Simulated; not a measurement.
**Geometry relaxation of HF**

HF, computed with RKS PBE0-D4/def2-TZVP.

Figures and captions count atoms from 1; the log counts them from 0 in places.

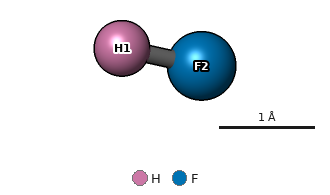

*The starting structure (ball-and-stick view, seen at a tilt; atoms are numbered from 1 in the order of the input).*

Bond lengths as drawn: F–H 0.93 Å.

The input
```yaml
crystal:
  periodic: [false, false, false]
  atoms:
    - {symbol: H, position_ang: [2.103585, -0.197583, 1.101308]}
    - {symbol: F, position_ang: [2.086354, 0.487897, 1.731744]}
basis:
  gaussian: {orbitals: def2-TZVP}
hamiltonian: {xc: pbe0, dispersion: d4}
relax: {f_tol: 0.005, max_steps: 200}
```

Hardware: 8 threads of Arm Neoverse V2, 23 GiB of memory available, shared host.

Run as:
```bash
dft run in.yaml --threads 8 --pin off --events-out ev --progress --plain --max-ram 19148MiB
```

What the program printed
```
Functional definition: PBE0
  name "PBE0"
  cite "Adamo & Barone, J. Chem. Phys. 110, 6158 (1999) doi:10.1063/1.478522"
  cite "Perdew, Burke & Ernzerhof, Phys. Rev. Lett. 77, 3865 (1996) doi:10.1103/PhysRevLett.77.3865"
  parent pbe
  parameter a = 0.25
  parameter kappa = 0.804
  parameter beta = 0.06672455060314922
  exchange = (1 - a)*pbe_x(kappa = kappa, mu = beta*pi^2/3) + a*exact_x
  correlation = pbe_c(beta = beta)
200 factors; their error is unknown
mean field evaluation 1: about -2730.4175 eV, gradient 3.1e1 eV
mean field evaluation 2: about -2729.1195 eV, gradient 4.6e1 eV
mean field evaluation 4: about -2731.7852 eV, gradient 1.3e-1 eV
mean field evaluation 8: about -2731.7978 eV, gradient 1.2e-2 eV
mean field -2731.79784964 eV, -100.3917192954 hartree, gradient 6.9e-6 eV, S^2 0.000000; 0 other end points of the search recorded, 0 dependent functions left out
the calculation of the forces begins
reference -2731.79785825 eV, -100.3917196116 hartree; 5, 5 occupied and 32, 32 virtual orbitals, 200 factors
relax step   1: F+E_penalty+E_count = -2731.79936668 eV  Δ(F+E_penalty+E_count) = +0.000e0 eV  max|allowed force component| = 4.893e-1 eV/Å  Δτ_max = 0.0000 Å  (21 SCF iters, accepted)
these checks for a lower state are left out or cut short: starts, cluster_reference, orbital_swaps, neighbouring_geometries, increment
200 factors; their error is unknown
mean field evaluation 16: about -2731.7888 eV, gradient 9.1e-4 eV
mean field -2731.80153109 eV, -100.3918545859 hartree, gradient 2.5e-5 eV, S^2 0.000000; 0 other end points of the search recorded, 0 dependent functions left out
the calculation of the forces begins
reference -2731.80153956 eV, -100.3918548972 hartree; 5, 5 occupied and 32, 32 virtual orbitals, 200 factors
relax step   2: F+E_penalty+E_count = -2731.80304515 eV  Δ(F+E_penalty+E_count) = -3.678e-3 eV  max|allowed force component| = 1.045e-1 eV/Å  Δτ_max = 0.0045 Å  (25 SCF iters, accepted)
these checks for a lower state are left out or cut short: starts, cluster_reference, orbital_swaps, neighbouring_geometries, increment
200 factors; their error is unknown
mean field -2731.80169984 eV, -100.3918607874 hartree, gradient 2.5e-5 eV, S^2 0.000000; 0 other end points of the search recorded, 0 dependent functions left out
the calculation of the forces begins
reference -2731.80170828 eV, -100.3918610975 hartree; 5, 5 occupied and 32, 32 virtual orbitals, 200 factors
relax step   3: F+E_penalty+E_count = -2731.80321311 eV  Δ(F+E_penalty+E_count) = -1.680e-4 eV  max|allowed force component| = 3.146e-3 eV/Å  Δτ_max = 0.0012 Å  (25 SCF iters, accepted)
200 factors; their error is unknown
mean field evaluation 32: about -2731.7890 eV, gradient 2.0e-5 eV
```

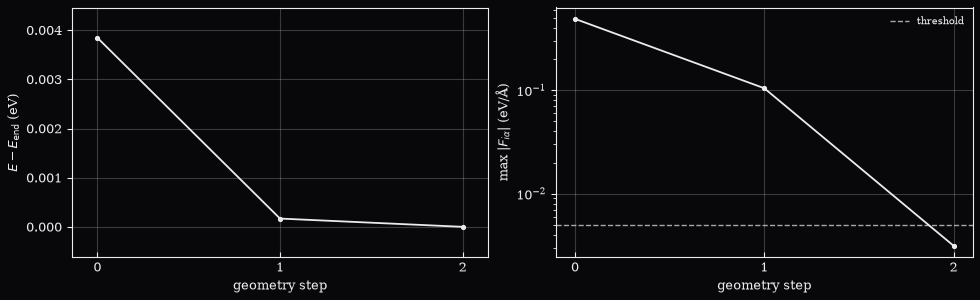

*Progress of the relaxation, step by step (the first geometry is step 0 here and step 1 in the log).*

The energy falls by 0.004 eV in 2 geometry steps. Largest force component: 0.49 eV/Å at the start, 0.0031 eV/Å at the end. The largest moves after the best rigid fit, 0.006 Å, are those of H1 and F2. By element the largest moves are F 0.006 Å, H 0.006 Å. Distances before and after: H1–F2 0.931 → 0.920 Å. (Atoms are counted from 1 in the order of the input.)

```
mean field -2731.80169984 eV, -100.3918607874 hartree, gradient 2.5e-5 eV, S^2 0.000000; 1 other end points of the search recorded, 0 dependent functions left out
the calculation of the forces begins
reference -2731.80170828 eV, -100.3918610975 hartree; 5, 5 occupied and 32, 32 virtual orbitals, 200 factors
Total energy: -2731.80322155 eV, -100.3919167091 hartree
Atom 0 at     2.103479    -0.193358     1.105194 Å, force     0.000079    -0.003146    -0.002894 eV/Å
Atom 1 at     2.086460     0.483672     1.727858 Å, force    -0.000079     0.003146     0.002894 eV/Å
Dipole moment:     0.007414    -0.294956    -0.271271 e Å
```

Trajectory as extended XYZ (Å, eV, eV/Å), 3 frames, from step=1 to step=3
```
2
Properties=species:S:1:pos:R:3:forces:R:3 step=1 energy=-2731.79937
H     2.1036   -0.1976    1.1013   -0.0123   0.4893   0.4500
F     2.0864    0.4879    1.7317    0.0123  -0.4893  -0.4500
2
Properties=species:S:1:pos:R:3:forces:R:3 step=2 energy=-2731.80305
H     2.1035   -0.1943    1.1044   -0.0026   0.1045   0.0961
F     2.0864    0.4846    1.7287    0.0026  -0.1045  -0.0961
2
Properties=species:S:1:pos:R:3:forces:R:3 step=3 energy=-2731.80321
H     2.1035   -0.1934    1.1052    0.0001  -0.0031  -0.0029
F     2.0865    0.4837    1.7279   -0.0001   0.0031   0.0029
```

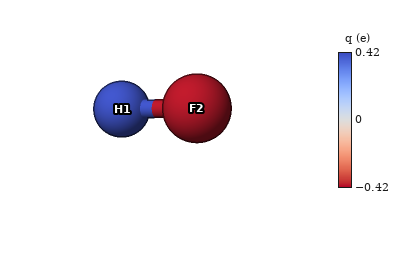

*Mulliken charges, as the colour of each atom (ball-and-stick view, seen at a tilt; atoms are numbered from 1 in the order of the input; Mulliken charges depend strongly on the basis).*

By element: H +0.40 and F −0.40 e.

Results in brief

| quantity | value |
| --- | --- |
| outcome | converged |
| total energy | −2731.8032 eV |
| mean-field energy | −2731.8017 eV |
| dispersion energy | −0.0015 eV |
| SCF solution under orbital rotations | stable |
| largest force (length of the vector) at the end | 0.004 eV/Å |
| dipole moment | 1.93 D |
| peak memory | 0.54 GiB |

Cost: the PBE0-D4/def2-TZVP relaxation behind this (2 atoms in its input) took 0.3 s on 8 threads of Arm Neoverse V2. The machine was shared with other jobs. The program was a development build.
